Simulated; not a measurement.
# AlBH (doublet): correlated methods under varied settings at angle B1–Al2–H3 = 157.4°

What do other methods and options give for AlBH (doublet) at this geometry, and how long do they take?

The runs use an electronic-structure code, Gaussian basis; the settings change from run to run.

14 further runs of the same task are left out: 8 that didn't finish, 6 set aside as unsound or not needed.

### 1 The system

The geometry derives from a PBE0/def2-TZVP stationary point (not a proven minimum). One angle is set to the value named; bond lengths are kept.

3 atoms, charge 0, spin multiplicity 2.

Atoms are counted from 1 here; the program's logs count them from 0.

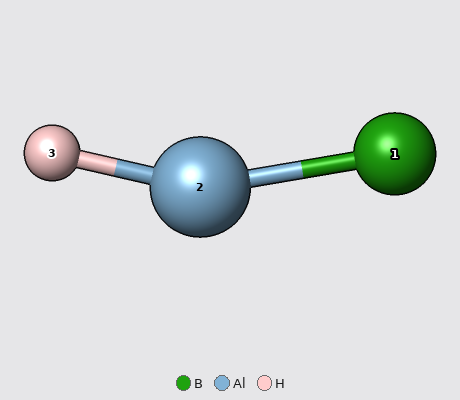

The structure; boron green, aluminium light blue, hydrogen pink; atoms are numbered from 1 in the order of the file.

### 2 BCCD(T) on ROHF/6-31G

Input file in.yaml:

```yaml
crystal:
  periodic: [false, false, false]
  atoms:
    - {symbol: B, position_ang: [0.000000, 0.518411, 1.815829]}
    - {symbol: Al, position_ang: [0.000000, 0.168591, -0.231153]}
    - {symbol: H, position_ang: [0.000000, -0.687002, -1.584676]}
basis:
  gaussian: {orbitals: 6-31G}
magnetization: {spin_polarized: false, initial_magnetization: 1}
hamiltonian: {pseudopotentials: {relativity: scalar}}
correlation: {method: bccd_t, electrons: outside_noble_gas, diis_vectors: 12}
scf: {lower_state_search: full}
```

Run with:

```bash
$ dft run in.yaml --threads 1 --pin off --events-out ev --progress --plain --max-ram 2393MiB
```

What it wrote, shortened:

```text
Functional definition: HF
  name "HF"
  cite "Fock, Z. Phys. 61, 126 (1930) doi:10.1007/BF01340294"
  parent pbe
[...]
296 factors; integrals over basis functions are off by at most 1.4e-4 eV
[...]
mean field -7274.73779430 eV, -267.3416829460 hartree, gradient 1.5e-6 eV, S^2 0.750000; 24 other end points of the search recorded, 0 dependent functions left out
[...]
determinant -7274.73779430 eV, -267.3416829460 hartree, with singles and doubles -7277.66871541 eV, -267.4493923103 hartree
determinant -7274.73540032 eV, -267.3415949688 hartree, with singles and doubles -7277.61492826 eV, -267.4474156691 hartree
determinant -7274.73296980 eV, -267.3415056491 hartree, with singles and doubles -7277.64774437 eV, -267.4486216388 hartree
determinant -7274.69131301 eV, -267.3399747903 hartree, with singles and doubles -7277.64656571 eV, -267.4485783237 hartree
determinant -7274.07119669 eV, -267.3171859359 hartree, with singles and doubles -7277.04811965 eV, -267.4265858369 hartree
determinant -7273.87570318 eV, -267.3100016818 hartree, with singles and doubles -7276.92830780 eV, -267.4221828324 hartree
determinant -7272.18492719 eV, -267.2478668103 hartree, with singles and doubles -7275.55521249 eV, -267.3717225107 hartree
determinant -7272.14195026 eV, -267.2462874372 hartree, with singles and doubles -7275.65496396 eV, -267.3753883096 hartree
determinant -7274.73779430 eV, -267.3416829460 hartree, with singles and doubles -7277.66862410 eV, -267.4493889545 hartree
determinant -7274.73540032 eV, -267.3415949688 hartree, with singles and doubles -7277.66617740 eV, -267.4492990401 hartree
determinant -7274.73296980 eV, -267.3415056491 hartree, with singles and doubles -7277.66697507 eV, -267.4493283540 hartree
determinant -7274.69131301 eV, -267.3399747903 hartree, with singles and doubles -7277.64775901 eV, -267.4486221769 hartree
unrestricted determinant -7275.55375840 eV, -267.3716690737 hartree, S^2 1.7022
6 core orbitals not correlated: weight in the atoms' cores, before any rotation towards them, 1.000 or more for the frozen orbitals, at most 0.000 for the correlated occupied ones
reference -7274.69131301 eV, -267.3399747903 hartree; 4, 3 occupied and 14, 15 virtual orbitals, 296 factors
second order -1.96071117 eV of doubles, -0.00924069 eV of singles
cycle   1  -2.95235651 eV  change    4.1e-3 eV  update   4.5e-2
[...]
cycle  20  -2.93491225 eV  change   -2.7e-7 eV  update   8.3e-6
perturbative correction -0.15029482 eV, -0.0055232326 hartree
Total energy: -7277.77652007 eV, -267.4533540585 hartree
Relativity: scalar
```

It took 2.7 s on 1 thread of Arm Neoverse V2, shared host.

From the report: correlation -3.0852 eV; largest double amplitude 0.16.

### 3 MRCISD+Q(1,3)/6-31G

Input file in.yaml:

```yaml
crystal:
  periodic: [false, false, false]
  atoms:
    - {symbol: B, position_ang: [0.000000, 0.518411, 1.815829]}
    - {symbol: Al, position_ang: [0.000000, 0.168591, -0.231153]}
    - {symbol: H, position_ang: [0.000000, -0.687002, -1.584676]}
basis:
  gaussian: {orbitals: 6-31G}
magnetization: {spin_polarized: false, initial_magnetization: 1}
correlation: {method: fic_mrcisd_q, electrons: valence, active_space: {window: {electrons: 1, orbitals: 3}, states: [{multiplicity: 2, weights: [1, 1]}], root: 1}}
```

Same command.

What it wrote, shortened:

```text
Functional definition: HF
  name "HF"
  cite "Fock, Z. Phys. 61, 126 (1930) doi:10.1007/BF01340294"
  parent pbe
[...]
500 factors; integrals over basis functions are off by at most 1.5e-7 eV
[...]
mean field -7263.76683210 eV, -266.9385075217 hartree, gradient 2.3e-6 eV, S^2 0.750000; 14 other end points of the search recorded, 0 dependent functions left out
reference -7263.76683210 eV, -266.9385075217 hartree; 10, 9 occupied and 14, 15 virtual orbitals, 500 factors
state -7263.75940819 eV, -266.9382346981 hartree
state -7263.71722469 eV, -266.9366844828 hartree
contracted CI cycle   1: correlation 0.00000000 eV, 0.0000000000 hartree, residual 8.87e0 eV
contracted CI cycle   2: correlation -2.43657185 eV, -0.0895423640 hartree, residual 2.10e0 eV
contracted CI cycle   3: correlation -2.63769417 eV, -0.0969334728 hartree, residual 8.48e-1 eV
contracted CI cycle   4: correlation -2.67087302 eV, -0.0981527731 hartree, residual 3.99e-1 eV
[...]
contracted CI cycle   5: correlation -2.74771384 eV, -0.1009766210 hartree, residual 2.92e-1 eV
contracted CI cycle   6: correlation -2.75237655 eV, -0.1011479725 hartree, residual 1.64e-1 eV
contracted CI cycle   7: correlation -2.75366700 eV, -0.1011953958 hartree, residual 9.16e-2 eV
contracted CI cycle   8: correlation -2.75395179 eV, -0.1012058615 hartree, residual 4.03e-2 eV
contracted CI cycle   9: correlation -2.75400804 eV, -0.1012079288 hartree, residual 1.55e-2 eV
contracted CI cycle  10: correlation -2.75401696 eV, -0.1012082565 hartree, residual 6.50e-3 eV
contracted CI cycle  11: correlation -2.75401861 eV, -0.1012083171 hartree, residual 2.74e-3 eV
contracted CI cycle  12: correlation -2.75401894 eV, -0.1012083292 hartree, residual 1.35e-3 eV
contracted CI cycle  13: correlation -2.75401901 eV, -0.1012083320 hartree, residual 7.12e-4 eV
state -7263.71722469 eV, -266.9366844828 hartree; corrected -7266.92196590 eV, -267.0544565502 hartree
WARN: 1 active orbitals are nearly empty or full. The corrections depend on them more than the energy does, and are more stable in an active space without them
Total energy: -7266.92196590 eV, -267.0544565502 hartree
```

It took 1.2 s on 1 thread of Arm Neoverse V2, shared host.

From the report: 2 determinants; active occupations (of the averaged states) 0.50, 0.50, 0.00. The report marks this result as in doubt.

### 4 CCSD(T) on ROHF/6-31G

Changes to in.yaml since step 3:

```diff
@@ -9,2 +9,2 @@
 magnetization: {spin_polarized: false, initial_magnetization: 1}
-correlation: {method: fic_mrcisd_q, electrons: valence, active_space: {window: {electrons: 1, orbitals: 3}, states: [{multiplicity: 2, weights: [1, 1]}], root: 1}}
+correlation: {method: ccsd_t, electrons: all}
```

The command is unchanged.

What it wrote, shortened:

```text
Functional definition: HF
  name "HF"
  cite "Fock, Z. Phys. 61, 126 (1930) doi:10.1007/BF01340294"
  parent pbe
[...]
296 factors; integrals over basis functions are off by at most 1.4e-4 eV
[...]
mean field -7263.76677388 eV, -266.9385053820 hartree, gradient 9.6e-6 eV, S^2 0.750000; 18 other end points of the search recorded, 0 dependent functions left out
[...]
determinant -7263.76677388 eV, -266.9385053820 hartree, with singles and doubles -7266.81562774 eV, -267.0505486948 hartree
determinant -7263.76388742 eV, -266.9383993067 hartree, with singles and doubles -7266.75751576 eV, -267.0484131189 hartree
determinant -7263.76099583 eV, -266.9382930427 hartree, with singles and doubles -7266.79373173 eV, -267.0497440315 hartree
determinant -7263.71968380 eV, -266.9367748535 hartree, with singles and doubles -7266.79178168 eV, -267.0496723682 hartree
[...]
determinant -7261.19201634 eV, -266.8438847877 hartree, with singles and doubles -7264.81794197 eV, -266.9771350970 hartree
determinant -7263.76677388 eV, -266.9385053820 hartree, with singles and doubles -7266.81527976 eV, -267.0505359070 hartree
determinant -7263.76388742 eV, -266.9383993067 hartree, with singles and doubles -7266.81275423 eV, -267.0504430953 hartree
determinant -7263.76099583 eV, -266.9382930427 hartree, with singles and doubles -7266.81355952 eV, -267.0504726891 hartree
determinant -7263.71968380 eV, -266.9367748535 hartree, with singles and doubles -7266.79318930 eV, -267.0497240973 hartree
unrestricted determinant -7264.59205739 eV, -266.9688339917 hartree, S^2 1.7036
reference -7263.71968380 eV, -266.9367748535 hartree; 10, 9 occupied and 14, 15 virtual orbitals, 296 factors
second order -2.08774603 eV of doubles, -0.00934541 eV of singles
cycle   1  -3.07350708 eV  change   -1.6e-6 eV  update   8.1e-6
perturbative correction -0.15335043 eV, -0.0056355245 hartree
Total energy: -7266.94654131 eV, -267.0553596799 hartree
```

Run time: 3.9 s. Hardware: 1 thread of Arm Neoverse V2, shared host.

From the report: correlation -3.2269 eV; T1 0.046; largest double amplitude 0.16.

### 5 MRCISD+Q(relaxed)(3,7)/6-31G

Changes to in.yaml since step 4:

```diff
@@ -9,2 +9,2 @@
 magnetization: {spin_polarized: false, initial_magnetization: 1}
-correlation: {method: ccsd_t, electrons: all}
+correlation: {method: fic_mrcisd_q_relaxed, electrons: valence, active_space: {window: {electrons: 3, orbitals: 7}, states: [{multiplicity: 2, weights: [1, 1]}, {multiplicity: 4, weights: [1]}], root: 0}}
```

The command is unchanged.

What it wrote, shortened:

```text
Functional definition: HF
  name "HF"
  cite "Fock, Z. Phys. 61, 126 (1930) doi:10.1007/BF01340294"
  parent pbe
[...]
500 factors; integrals over basis functions are off by at most 1.5e-7 eV
[...]
mean field -7263.76683210 eV, -266.9385075217 hartree, gradient 2.3e-6 eV, S^2 0.750000; 14 other end points of the search recorded, 0 dependent functions left out
reference -7263.76683210 eV, -266.9385075217 hartree; 10, 9 occupied and 14, 15 virtual orbitals, 500 factors
state -7265.02887341 eV, -266.9848866845 hartree
state -7265.02521496 eV, -266.9847522390 hartree
contracted CI cycle   1: correlation 0.00000000 eV, 0.0000000000 hartree, residual 7.53e0 eV
contracted CI cycle   2: correlation -1.59159248 eV, -0.0584899450 hartree, residual 1.88e0 eV
contracted CI cycle   3: correlation -1.70510810 eV, -0.0626615670 hartree, residual 8.28e-1 eV
[...]
contracted CI cycle   3: correlation -1.82289657 eV, -0.0669902133 hartree, residual 9.75e-1 eV
contracted CI cycle   4: correlation -1.85292507 eV, -0.0680937403 hartree, residual 3.90e-1 eV
contracted CI cycle   5: correlation -1.85775767 eV, -0.0682713351 hartree, residual 1.70e-1 eV
contracted CI cycle   6: correlation -1.85873306 eV, -0.0683071801 hartree, residual 8.29e-2 eV
contracted CI cycle   7: correlation -1.85897694 eV, -0.0683161425 hartree, residual 3.87e-2 eV
contracted CI cycle   8: correlation -1.85903045 eV, -0.0683181089 hartree, residual 1.50e-2 eV
contracted CI cycle   9: correlation -1.85903807 eV, -0.0683183889 hartree, residual 5.69e-3 eV
contracted CI cycle  10: correlation -1.85903941 eV, -0.0683184382 hartree, residual 2.63e-3 eV
contracted CI cycle  11: correlation -1.85903969 eV, -0.0683184486 hartree, residual 1.05e-3 eV
state -7265.38869329 eV, -266.9981098209 hartree; corrected -7267.40068245 eV, -267.0720490589 hartree
Total energy: -7266.88062040 eV, -267.0529371310 hartree
```

Run time: 3.1 s. Hardware: 1 thread of Arm Neoverse V2, shared host.

From the report: 75 determinants; active occupations (of the averaged states) 1.49, 0.72, 0.66, 0.08, 0.04, 0.01, 0.00.

[end of part 1 of 2]
